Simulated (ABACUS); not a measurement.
# Pb: band-structure run

- system: Pb (Fm-3m, 1 atom in the cell)
- method: Kohn-Sham DFT of a periodic cell, r2SCAN, SG15 ONCV 1.2 PBE, no spin polarisation (ABACUS 3.10.1)

The structure derives from an entry of the Crystallography Open Database. It belongs to a series of runs on one base structure; here: bands on the converged density.

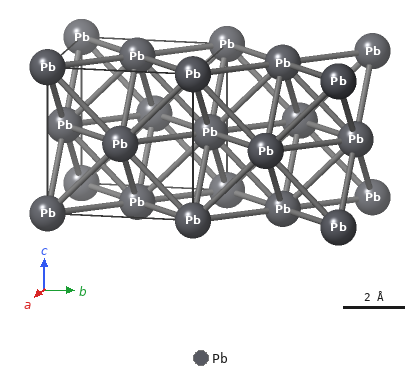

Figure 1. The structure as given in the input (ball-and-stick view of the cell 4 times as large as that of the calculation, set on its symmetry axes, repeated 1 × 2 × 1, seen slightly off an axis).

**Input**
```
INPUT_PARAMETERS
suffix              Pb
calculation         nscf
basis_type          lcao
pseudo_dir          ./
orbital_dir         ./
symmetry            -1
dft_functional      MGGA_X_R2SCAN+MGGA_C_R2SCAN
ecutwfc             100.0
pseudo_rcut         10
nspin               1
nbands              17
ks_solver           genelpa
smearing_method     fd
smearing_sigma      0.00367493
scf_thr             1e-07
scf_nmax            100
mixing_type         broyden
mixing_beta         0.7
mixing_tau          1
init_chg            file
out_band            1
```

**File STRU**
```
ATOMIC_SPECIES
Pb 207.2000 Pb_ONCV_PBE-1.2.upf

NUMERICAL_ORBITAL
Pb_confined-atom_8au_2s2p2d.orb

LATTICE_CONSTANT
1.8897261246

LATTICE_VECTORS
0.0000000000 2.4750200000 2.4750200000
2.4750200000 0.0000000000 2.4750200000
2.4750200000 2.4750200000 0.0000000000

ATOMIC_POSITIONS
Direct

Pb
0.0
1
0.0000000000 0.0000000000 0.0000000000 1 1 1
```

**File KPT**
```
K_POINTS
12
Line
0.00000000 0.00000000 0.00000000 10 // G
0.50000000 0.00000000 0.50000000 10 // X
0.50000000 0.25000000 0.75000000 10 // W
0.37500000 0.37500000 0.75000000 10 // K
0.00000000 0.00000000 0.00000000 10 // G
0.50000000 0.50000000 0.50000000 10 // L
0.62500000 0.25000000 0.62500000 10 // U
0.50000000 0.25000000 0.75000000 10 // W
0.50000000 0.50000000 0.50000000 10 // L
0.37500000 0.37500000 0.75000000 1 // K
0.62500000 0.25000000 0.62500000 10 // U
0.50000000 0.00000000 0.50000000 1 // X
```

Run as:
```bash
OMP_NUM_THREADS=1 mpirun -np 4 abacus > log
```

**Log**
```
ABACUS v3.10.1

               Atomic-orbital Based Ab-initio Computation at UStc

 ------------------------------------------------------------------------------------

 READING GENERAL INFORMATION
                           global_out_dir = OUT.Pb/
                           global_in_card = INPUT
                               pseudo_dir = ./
                              orbital_dir = ./
                                    DSIZE = 4
                                    GSIZE = 1

 READING UNITCELL INFORMATION
                                    ntype = 1
                  lattice constant (Bohr) = 1.88973
              lattice constant (Angstrom) = 1

 READING ATOM TYPE 1
                               atom label = Pb
                      L=0, number of zeta = 2
                      L=1, number of zeta = 2
                      L=2, number of zeta = 2
             number of atom for this type = 1

                        TOTAL ATOM NUMBER = 1
DIRECT COORDINATES
    atom                   x                   y                   z     mag                  vx                  vy                  vz
taud_Pb1            0.0000000000        0.0000000000        0.0000000000  0.0000        0.0000000000        0.0000000000        0.0000000000

                          Volume (Bohr^3) = 204.627
                             Volume (A^3) = 30.3225

 Lattice vectors: (Cartesian coordinate: in unit of a_0)
                   +0            +2.47502            +2.47502
             +2.47502                  +0            +2.47502
             +2.47502            +2.47502                  +0
 Reciprocal vectors: (Cartesian coordinate: in unit of 2 pi/a_0)
            -0.202019           +0.202019           +0.202019
            +0.202019           -0.202019           +0.202019
            +0.202019           +0.202019           -0.202019
 The esolver type has been set to : ksdft_lcao

                PAO radial cut off (Bohr) = 10

 Read in pseudopotential file is Pb_ONCV_PBE-1.2.upf
                     pseudopotential type = NC
          exchange-correlation functional = PBE
                 nonlocal core correction = 0
                        valence electrons = 14
                                     lmax = 3
                           number of zeta = 0
                     number of projectors = 8
                           L of projector = 0
                           L of projector = 0
                           L of projector = 1
                           L of projector = 1
                           L of projector = 2
                           L of projector = 2
                           L of projector = 3
                           L of projector = 3
 XC functional updated to : MGGA_X_R2SCAN+MGGA_C_R2SCAN
          exchange-correlation functional = MGGA_X_R2SCAN+MGGA_C_R2SCAN
     initial pseudo atomic orbital number = 0

 SETUP THE ELECTRONS NUMBER
            electron number of element Pb = 14
      total electron number of element Pb = 14
            AUTOSET number of electrons:  = 14
                           occupied bands = 7
                                   NLOCAL = 18
                                   NBANDS = 17
                                   NBANDS = 17
                                   NLOCAL = 18

%%%%%%%%%%%%%%%%%%%%%%%%%%%%%%%%%%%%%%%%%%%%%%%%%%%%%%%%%%%%%%%%%%%%%%%%%%%%%%%%%%%%%%%%%%%%%%%%%%%%%%%%%%
 Warning: the number of valence electrons in pseudopotential > 4 for Pb: [Xe] 4f14 5d10 6s2 6p2
 Pseudopotentials with additional electrons can yield (more) accurate outcomes, but may be less efficient.
 If you're confident that your chosen pseudopotential is appropriate, you can safely ignore this warning.
%%%%%%%%%%%%%%%%%%%%%%%%%%%%%%%%%%%%%%%%%%%%%%%%%%%%%%%%%%%%%%%%%%%%%%%%%%%%%%%%%%%%%%%%%%%%%%%%%%%%%%%%%%

 SETUP THE PLANE WAVE BASIS
 energy cutoff for charge/potential (unit:Ry) = 400
            fft grid for charge/potential = [ 45, 45, 45 ]
                        fft grid division = [ 3, 3, 3 ]
        big fft grid for charge/potential = [ 15, 15, 15 ]
                                     nbxx = 900
                                     nrxx = 24300

 SETUP PLANE WAVES FOR CHARGE/POTENTIAL
                    number of plane waves = 27581
                         number of sticks = 1201

 PARALLEL PW FOR CHARGE/POTENTIAL
     PROC   COLUMNS(POT)             PW
        1            300           6895
        2            300           6895
        3            300           6895
        4            301           6896
 --------------- sum -------------------
        4           1201          27581
                            number of |g| = 295
                                  max |g| = 36.0774
                                  min |g| = 0.122435

----------- Double Check Mixing Parameters Begin ------------
mixing_type: broyden
mixing_beta: 0.7
mixing_gg0: 1
mixing_gg0_min: 0.1
mixing_ndim: 8
----------- Double Check Mixing Parameters End ------------

 SETUP K-POINTS
                                    nspin = 1
                                   nkstot = 102
K-POINTS DIRECT COORDINATES
 KPOINTS    DIRECT_X    DIRECT_Y    DIRECT_Z  WEIGHT
       1  0.00000000  0.00000000  0.00000000  1.0000
       2  0.05000000  0.00000000  0.05000000  1.0000
       3  0.10000000  0.00000000  0.10000000  1.0000
       4  0.15000000  0.00000000  0.15000000  1.0000
       5  0.20000000  0.00000000  0.20000000  1.0000
       6  0.25000000  0.00000000  0.25000000  1.0000
       7  0.30000000  0.00000000  0.30000000  1.0000
       8  0.35000000  0.00000000  0.35000000  1.0000
       9  0.40000000  0.00000000  0.40000000  1.0000
      10  0.45000000  0.00000000  0.45000000  1.0000
      11  0.50000000  0.00000000  0.50000000  1.0000
      12  0.50000000  0.02500000  0.52500000  1.0000
      13  0.50000000  0.05000000  0.55000000  1.0000
      14  0.50000000  0.07500000  0.57500000  1.0000
      15  0.50000000  0.10000000  0.60000000  1.0000
      16  0.50000000  0.12500000  0.62500000  1.0000
      17  0.50000000  0.15000000  0.65000000  1.0000
      18  0.50000000  0.17500000  0.67500000  1.0000
      19  0.50000000  0.20000000  0.70000000  1.0000
      20  0.50000000  0.22500000  0.72500000  1.0000
      21  0.50000000  0.25000000  0.75000000  1.0000
      22  0.48750000  0.26250000  0.75000000  1.0000
      23  0.47500000  0.27500000  0.75000000  1.0000
      24  0.46250000  0.28750000  0.75000000  1.0000
      25  0.45000000  0.30000000  0.75000000  1.0000
      26  0.43750000  0.31250000  0.75000000  1.0000
      27  0.42500000  0.32500000  0.75000000  1.0000
      28  0.41250000  0.33750000  0.75000000  1.0000
      29  0.40000000  0.35000000  0.75000000  1.0000
      30  0.38750000  0.36250000  0.75000000  1.0000
[... 72 further k points ...]

           k-point number in this process = 102
       minimum distributed K point number = 102

[... K-POINTS CARTESIAN COORDINATES: 102 rows ...]

[... K-POINTS DIRECT COORDINATES: 102 rows ...]

 SETUP PLANE WAVES FOR WAVE FUNCTIONS
     energy cutoff for wavefunc (unit:Ry) = 100
              fft grid for wave functions = [ 45, 45, 45 ]
                    number of plane waves = 4285
                         number of sticks = 349

 PARALLEL PW FOR WAVE FUNCTIONS
     PROC   COLUMNS(POT)             PW
        1             88           1073
        2             87           1070
        3             87           1072
        4             87           1070
 --------------- sum -------------------
        4            349           4285

 SET NONLOCAL PSEUDOPOTENTIAL PROJECTORS
 max number of nonlocal projetors among all species is 8

 -------------------------------------------
 NONSELF-CONSISTENT
 -------------------------------------------

 SETUP SEARCHING RADIUS FOR PROGRAM TO SEARCH ADJACENT ATOMS
                  longest orb rcut (Bohr) = 8
   longest nonlocal projector rcut (Bohr) = 3.68
                     search radius (Bohr) = 23.4
              searching radius is (Bohr)) = 23.4
         searching radius unit is (Bohr)) = 1.89
                         PeriodicBoundary = 1
                        Radius(unit:lat0) = 12.4
                                   glayer = [ 6, 6, 6 ]
                             glayer_minus = [ 5, 5, 5 ]

Find the coordinate range of the input atom(unit:lat0).
                                  min_tau = [ -24.8, -24.8, -24.8 ]
                                  max_tau = [ 24.8, 24.8, 24.8 ]
                                BoxNumber = [ 11, 11, 11 ]

 SETUP EXTENDED REAL SPACE GRID FOR GRID INTEGRATION
                          real space grid = [ 45, 45, 45 ]
                 big cell numbers in grid = [ 15, 15, 15 ]
             meshcell numbers in big cell = [ 3, 3, 3 ]
                        extended fft grid = [ 23, 23, 23 ]
                dimension of extened grid = [ 62, 62, 62 ]
                            UnitCellTotal = 125
              Atom number in sub-FFT-grid = 1
    Local orbitals number in sub-FFT-grid = 18
                                ParaV.nnr = 20169
                                 init_chg = file
 try to read charge from file
 Read in the charge density: OUT.Pb//Pb-CHARGE-DENSITY.restart
 try to read kinetic energy density from file
 Read in the kinetic energy density: OUT.Pb//Pb-TAU-DENSITY.restart

 LCAO ALGORITHM --------------- ION=   1  ELEC=   1--------------------------------
[... levels at 102 k points of this process ...]

 Density error is 0.00000000000
----------------------------------------------------------
     Energy           Rydberg                 eV
----------------------------------------------------------
 E_KohnSham     -112.2517731285      -1527.2637251515
 E_KS(sigma->0) -112.2513014466      -1527.2573075900
 E_Harris       -112.2517731285      -1527.2637251515
 E_band         -1.5501525912        -21.0909080092
 E_one_elec     -22.4946838486       -306.0558750494
 E_Hartree      19.7027068059        268.0690785839
 E_xc           -13.3917326870       -182.2038706362
 E_Ewald        -96.0671200351       -1307.0602229268
 E_entropy(-TS) -0.0009433638        -0.0128351229
 E_descf        0.0000000000         0.0000000000
 E_exx          0.0000000000         0.0000000000
 E_Fermi        0.8111097768         11.0357146686
----------------------------------------------------------

 charge density convergence is achieved
 final etot is -1527.2637252 eV
 EFERMI = 11.035714669 eV

 STATE ENERGY(eV) AND OCCUPATIONS    NSPIN == 1
 1/102 kpoint (Cartesian) = 0.0000 0.0000 0.0000 (882 pws)
       1       -4.85847      0.0196078
       2       -4.85847      0.0196078
       3       -4.85847      0.0196078
       4       -4.69806      0.0196078
       5       -4.69806      0.0196078
       6      -0.352287      0.0196078
       7        19.7077    9.30200e-78
       8        19.7077    9.30200e-78
       9        19.7077    9.30200e-78
      10        24.2857        0.00000
      11        25.8068        0.00000
      12        25.8068        0.00000
      13        25.8068        0.00000
      14        32.2747        0.00000
      15        32.2747        0.00000
      16        41.9099        0.00000
      17        41.9099        0.00000

 2/102 kpoint (Cartesian) = 0.0000 0.020202 0.0000 (885 pws)
       1       -4.86312      0.0196078
       2       -4.85042      0.0196078
       3       -4.85042      0.0196078
       4       -4.70281      0.0196078
       5       -4.69464      0.0196078
       6      -0.286773      0.0196078
       7        19.2299    1.31508e-73
       8        19.4223    2.80153e-75
       9        19.4223    2.80153e-75
      10        24.8126        0.00000
      11        25.4743        0.00000
      12        26.1951        0.00000
      13        26.1951        0.00000
      14        31.1391        0.00000
      15        32.3459        0.00000
      16        41.6164        0.00000
      17        41.6164        0.00000

 3/102 kpoint (Cartesian) = 0.0000 0.040404 0.0000 (876 pws)
       1       -4.87661      0.0196078
       2       -4.82690      0.0196078
       3       -4.82690      0.0196078
       4       -4.71713      0.0196078
       5       -4.68471      0.0196078
       6     -0.0900876      0.0196078
       7        18.1671    2.23807e-64
       8        18.7293    2.92792e-69
       9        18.7293    2.92792e-69
      10        24.6163        0.00000
      11        25.8269        0.00000
      12        27.2002        0.00000
      13        27.2002        0.00000
      14        29.3241        0.00000
      15        32.5654        0.00000
      16        40.8449        0.00000
      17        40.8449        0.00000

 4/102 kpoint (Cartesian) = 0.0000 0.060606 0.0000 (875 pws)
       1       -4.89758      0.0196078
       2       -4.78982      0.0196078
       3       -4.78982      0.0196078
       4       -4.74082      0.0196078
       5       -4.66921      0.0196078
       6       0.237619      0.0196078
       7        16.9002    2.26239e-53
       8        17.8797    7.02569e-62
       9        17.8797    7.02569e-62
      10        23.5299        0.00000
      11        25.6740        0.00000
      12        28.5710        0.00000
      13        28.5710        0.00000
      14        28.8614        0.00000
      15        32.9505        0.00000
      16        39.9350        0.00000
      17        39.9350        0.00000

 5/102 kpoint (Cartesian) = 0.0000 0.080807 0.0000 (882 pws)
       1       -4.92393      0.0196078
       2       -4.77283      0.0196078
       3       -4.74227      0.0196078
       4       -4.74227      0.0196078
       5       -4.64963      0.0196078
       6       0.694518      0.0196078
       7        15.5635    9.21472e-42
       8        17.0218    1.98650e-54
       9        17.0218    1.98650e-54
      10        22.4686        0.00000
      11        23.8934        0.00000
      12        30.0868        0.00000
      13        30.0868        0.00000
      14        30.2618        0.00000
      15        33.5271        0.00000
      16        39.4884        0.00000
      17        39.4884        0.00000

 6/102 kpoint (Cartesian) = 0.0000 0.10101 0.0000 (886 pws)
       1       -4.95305      0.0196078
       2       -4.81073      0.0196078
       3       -4.68846      0.0196078
       4       -4.68846      0.0196078
       5       -4.62786      0.0196078
       6        1.27547      0.0196078
       7        14.1948    7.12500e-30
       8        16.2282    1.55211e-47
       9        16.2282    1.55211e-47
      10        21.5648        0.00000
      11        22.0675        0.00000
      12        31.4345        0.00000
      13        31.4345        0.00000
      14        32.1137        0.00000
      15        34.3225        0.00000
      16        40.1350        0.00000
      17        40.1350        0.00000

[... levels at 96 further k points ...]

 --------------------------------------------
 !FINAL_ETOT_IS -1527.263725151462 eV
 --------------------------------------------

 Output bands in file: OUT.Pb/BANDS_1.dat
```

**Standard output**
```
ABACUS v3.10.1

               Atomic-orbital Based Ab-initio Computation at UStc

 dft_functional readin is: MGGA_X_R2SCAN+MGGA_C_R2SCAN
 dft_functional in pseudopot file is: PBE
 Please make sure this is what you need

%%%%%%%%%%%%%%%%%%%%%%%%%%%%%%%%%%%%%%%%%%%%%%%%%%%%%%%%%%%%%%%%%%%%%%%%%%%%%%%%%%%%%%%%%%%%%%%%%%%%%%%%%
 Warning: the number of valence electrons in pseudopotential > 4 for Pb: [Xe] 4f14 5d10 6s2 6p2
 Pseudopotentials with additional electrons can yield (more) accurate outcomes, but may be less efficient.
 If you're confident that your chosen pseudopotential is appropriate, you can safely ignore this warning.
%%%%%%%%%%%%%%%%%%%%%%%%%%%%%%%%%%%%%%%%%%%%%%%%%%%%%%%%%%%%%%%%%%%%%%%%%%%%%%%%%%%%%%%%%%%%%%%%%%%%%%%%%

 UNIFORM GRID DIM        : 45 * 45 * 45
 UNIFORM GRID DIM(BIG)   : 15 * 15 * 15
func,idMGGA_X_R2SCAN 497
func,idMGGA_C_R2SCAN 498
 ---------------------------------------------------------
 ---------------------------------------------------------
 SPIN    KPOINTS         PROCESSORS  THREADS     NBASE
 1       102             4           4           18
 ---------------------------------------------------------
 Use Systematically Improvable Atomic bases
 ---------------------------------------------------------
 ELEMENT ORBITALS        NBASE       NATOM       XC
 Pb      2s2p2d-8au      18          1
 ---------------------------------------------------------
 Initial plane wave basis and FFT box
 ---------------------------------------------------------
 -------------------------------------------
 NONSELF-CONSISTENT :
 -------------------------------------------
 START CHARGE      : file
 ITER       ETOT/eV          EDIFF/eV         DRHO         DKIN     TIME/s
 GE1     -1.52726373e+03   0.00000000e+00   0.0000e+00   0.0000e+00   0.58
```

**Results in brief**

```json
{"quantity": "outcome", "value": "converged"}
{"quantity": "space group (tolerance 0.01 Å)", "value": "Fm-3m (225)"}
{"quantity": "electrons treated", "value": "14"}
{"quantity": "Fermi energy of the self-consistent step", "value": "12.024 eV"}
{"quantity": "hardware", "value": "4 threads of Intel Xeon (Sapphire Rapids), 16 GiB of memory available, shared host"}
{"quantity": "wall time", "value": "0.99 s (CPU time 3.6 s)"}
{"quantity": "peak memory", "value": "0.4 GiB"}
```

**Remarks**

Points of doubt noted for this run: home made orbitals. Spin–orbit coupling is left out, which matters for Pb.
